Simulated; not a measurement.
# C_B in BP: formation energy and charge states

C on a B site (C_B) in BP (F4̄3m), in a supercell of 54 atoms. The total energies were computed with r²SCAN. Formation energies are given with chemical potentials of the pure elements. For B that is the B-rich limit. Other conditions shift all charge states alike, by an amount that depends on the compounds of C too. The solid line is the lowest formation energy, dotted lines continue each charge state, and the slope is the charge.

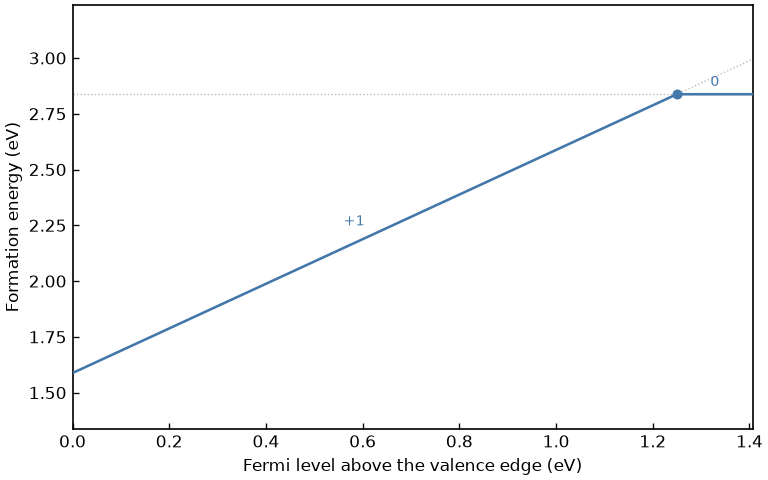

From the valence edge to the conduction edge the lowest charge state goes +1 → 0. The transition level is ε(+1/0) = 1.25 eV, counted from the valence edge. ε(+1/0) lies so close to a band edge that a cell of 54 atoms can't tell it from a shallow level.

Charge states from +1 to −1 were run. In charge state −1 carriers would sit in a band of the host, so it is left out. The corrections for finite cell size reach 0.25 eV. The gap is 1.41 eV in r²SCAN, as a rule still less than the measured one. C is taken from the pure element. If one of its compounds is more stable under these conditions, the defect costs more, by the same amount in every charge state.

Wall times in the study that this comes from, which may hold more runs than are used here, all on 4 threads of Intel Xeon Platinum 8259CL at 2.50GHz (Skylake/Cascade Lake), shared host:

| run | level | formula | atoms | charge | k-mesh | cutoff | runs | wall time |
| --- | --- | --- | --- | --- | --- | --- | --- | --- |
| relaxation of atoms | r2SCAN | B26P27C | 54 | -1 | 2×2×2 | 500 eV | 1 | 2.6 min |
| relaxation of atoms | r2SCAN, spin-polarised | B26P27C | 54 | 0 | 2×2×2 | 500 eV | 1 | 4.3 min |
| relaxation of atoms | r2SCAN | B26P27C | 54 | +1 | 2×2×2 | 500 eV | 1 | 1.8 min |
| relaxation of atoms | r2SCAN, spin-polarised | B26P27C | 54 | -1 | 2×2×2 | 500 eV | 1 | 5 min |
| relaxation of atoms | r2SCAN | BP | 2 | 0 | 6×6×6 | 500 eV | 1 | 1.5 s |
| SCF, from a saved state | r2SCAN | B26P27C | 54 | -1 | 2×2×2 | 500 eV | 1 | 22 s |
| SCF, from a saved state | r2SCAN, spin-polarised | B26P27C | 54 | 0 | 2×2×2 | 500 eV | 3 | 79 to 91 s each |
| SCF and fields at the nuclei, from a saved state | r2SCAN, spin-polarised | B26P27C | 54 | 0 | 2×2×2 | 500 eV | 1 | 50 s |
| SCF, from a saved state | r2SCAN | B26P27C | 54 | +1 | 2×2×2 | 500 eV | 1 | 22 s |
| SCF and fields at the nuclei, from a saved state | r2SCAN, spin-polarised | B26P27C | 54 | -1 | 2×2×2 | 500 eV | 1 | 53 s |
| SCF and bands | r2SCAN | BP | 2 | 0 | 6×6×6 | 500 eV | 1 | 2.3 s |
| place-levels (post-processing) | r2SCAN | B26P27C | 54 | 0 | – | – | 1 | 0.66 s |

Each time is that of one step. Some steps read the files of earlier runs, which need not all be listed here.
